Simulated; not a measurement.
# MgS: vibrational heat capacity

Niningerite (MgS) in the cubic space group Fm3̄m; a = 5.182 Å. The phonons behind the curve were computed with PBEsol by linear response on a 4 × 4 × 4 mesh of wavevectors (a plane-wave cutoff of 420 eV and 8 × 8 × 8 k-points), at the computed lattice constants.

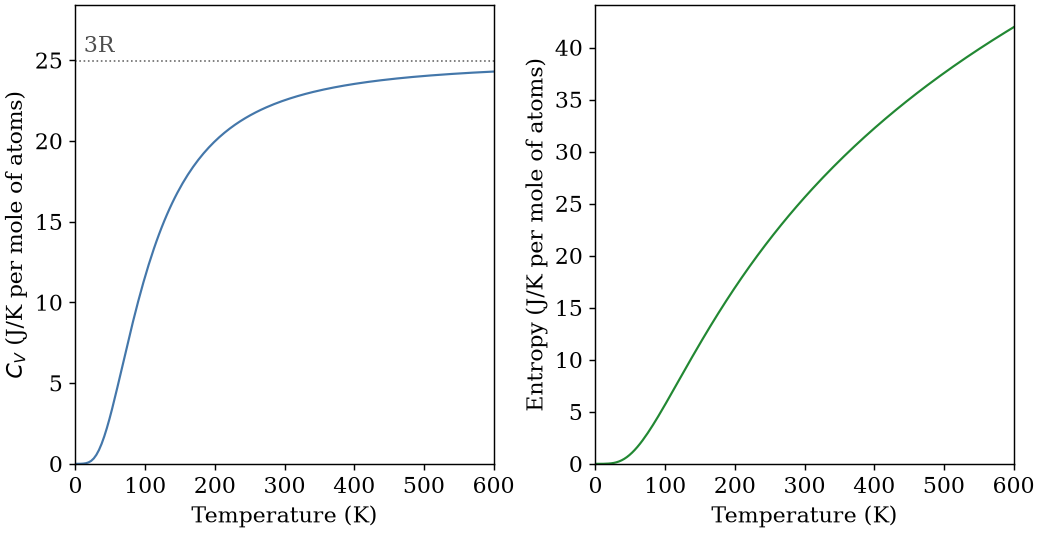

At 300 K the heat capacity is 22.5 J/K per mole of atoms, 90 % of the classical 3R = 24.9. It passes half of the classical value at 106 K. The highest phonon frequency is 397 cm⁻¹, which corresponds to 571 K: far below that temperature the stiffest modes are hardly excited. The vibrational entropy at 300 K is 25.6 J/K per mole of atoms. The calculation is harmonic and at constant volume, so a measured heat capacity at constant pressure lies somewhat higher at high temperature.

The run (DFPT phonons, PBEsol, MgS, 2 atoms, k-mesh 8×8×8, cutoff 420 eV, q-mesh 4×4×4) took 55 s on 4 threads of Arm Neoverse V1, shared host.
